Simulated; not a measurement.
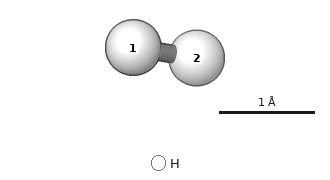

**Figure 1.** The input geometry (ball-and-stick view, seen at a tilt; atoms are numbered from 1 in the order of the input). Bond lengths as drawn: H–H 0.75 Å.

# H$_{2}$: geometry relaxation

- system: H$_{2}$
- method: RKS PBE0-D4/def2-TZVP

Figures and captions count atoms from 1; the log counts them from 0 in places.

**The input**
```yaml
crystal:
  periodic: [false, false, false]
  atoms:
    - {symbol: H, position_ang: [3.379483, -2.572673, -0.785045]}
    - {symbol: H, position_ang: [3.164619, -1.894771, -0.556579]}
basis:
  gaussian: {orbitals: def2-TZVP}
hamiltonian: {xc: pbe0, dispersion: d4}
relax: {f_tol: 0.005, max_steps: 200}
```

Run as:
```bash
dft run in.yaml --threads 8 --pin off --events-out ev --progress --plain --max-ram 19148MiB
```

**Log**
```
Functional definition: PBE0
  name "PBE0"
  cite "Adamo & Barone, J. Chem. Phys. 110, 6158 (1999) doi:10.1063/1.478522"
  cite "Perdew, Burke & Ernzerhof, Phys. Rev. Lett. 77, 3865 (1996) doi:10.1103/PhysRevLett.77.3865"
  parent pbe
  parameter a = 0.25
  parameter kappa = 0.804
  parameter beta = 0.06672455060314922
  exchange = (1 - a)*pbe_x(kappa = kappa, mu = beta*pi^2/3) + a*exact_x
  correlation = pbe_c(beta = beta)
88 factors; their error is unknown
mean field evaluation 1: about -31.7045 eV, gradient 5.0e0 eV
mean field evaluation 2: about -31.7888 eV, gradient 7.4e-1 eV
mean field evaluation 4: about -31.7886 eV, gradient 6.0e-2 eV
mean field evaluation 8: about -31.7886 eV, gradient 1.7e-5 eV
mean field -31.78864037 eV, -1.1682109863 hartree, gradient 1.7e-5 eV, S^2 0.000000; 0 other end points of the search recorded, 0 dependent functions left out
the calculation of the forces begins
reference -31.78865623 eV, -1.1682115695 hartree; 1, 1 occupied and 11, 11 virtual orbitals, 88 factors
relax step   1: F+E_penalty+E_count = -31.79024718 eV  Δ(F+E_penalty+E_count) = +0.000e0 eV  max|allowed force component| = 2.681e-2 eV/Å  Δτ_max = 0.0000 Å  (15 SCF iters, accepted)
these checks for a lower state are left out or cut short: starts, cluster_reference, orbital_swaps, neighbouring_geometries, increment
88 factors; their error is unknown
mean field -31.78865274 eV, -1.1682114412 hartree, gradient 5.8e-5 eV, S^2 0.000000; 0 other end points of the search recorded, 0 dependent functions left out
the calculation of the forces begins
reference -31.78866861 eV, -1.1682120242 hartree; 1, 1 occupied and 11, 11 virtual orbitals, 88 factors
relax step   2: F+E_penalty+E_count = -31.79025929 eV  Δ(F+E_penalty+E_count) = -1.211e-5 eV  max|allowed force component| = 6.716e-4 eV/Å  Δτ_max = 0.0004 Å  (12 SCF iters, accepted)
88 factors; their error is unknown
mean field evaluation 16: about -31.7887 eV, gradient 5.8e-5 eV
mean field -31.78865274 eV, -1.1682114412 hartree, gradient 5.8e-5 eV, S^2 0.000000; 1 other end points of the search recorded, 0 dependent functions left out
the calculation of the forces begins
reference -31.78866861 eV, -1.1682120242 hartree; 1, 1 occupied and 11, 11 virtual orbitals, 88 factors
Total energy: -31.79027515 eV, -1.1682710637 hartree
Atom 0 at     3.379368    -2.572310    -0.784923 Å, force    -0.000213     0.000672     0.000226 eV/Å
Atom 1 at     3.164734    -1.895134    -0.556701 Å, force     0.000213    -0.000672    -0.000226 eV/Å
Dipole moment:     0.000000    -0.000000    -0.000000 e Å
```

**Trajectory as extended XYZ (Å, eV, eV/Å), 2 frames, from step=1 to step=2**
```
2
Properties=species:S:1:pos:R:3:forces:R:3 step=1 energy=-31.79025
H     3.3795   -2.5727   -0.7850   -0.0085   0.0268   0.0090
H     3.1646   -1.8948   -0.5566    0.0085  -0.0268  -0.0090
2
Properties=species:S:1:pos:R:3:forces:R:3 step=2 energy=-31.79026
H     3.3794   -2.5723   -0.7849   -0.0002   0.0007   0.0002
H     3.1647   -1.8951   -0.5567    0.0002  -0.0007  -0.0002
```

**Key numbers**

| quantity | value |
| --- | --- |
| outcome | converged |
| total energy | −31.7903 eV |
| mean-field energy | −31.7887 eV |
| dispersion energy | −0.0016 eV |
| SCF solution under orbital rotations | stable |
| largest force (length of the vector) at the end | 0.001 eV/Å |
| dipole moment | 0.00 D |
| hardware | 8 threads of Intel Xeon @ 2.70GHz, 180 GiB of memory available, shared host |
| peak memory | 0.77 GiB |

Timing: the PBE0-D4/def2-TZVP relaxation behind this (2 atoms in its input) took 0.25 s of wall time on 8 threads of Intel Xeon at 2.7 GHz. The machine was shared, so the time is rough. The program was a development build.
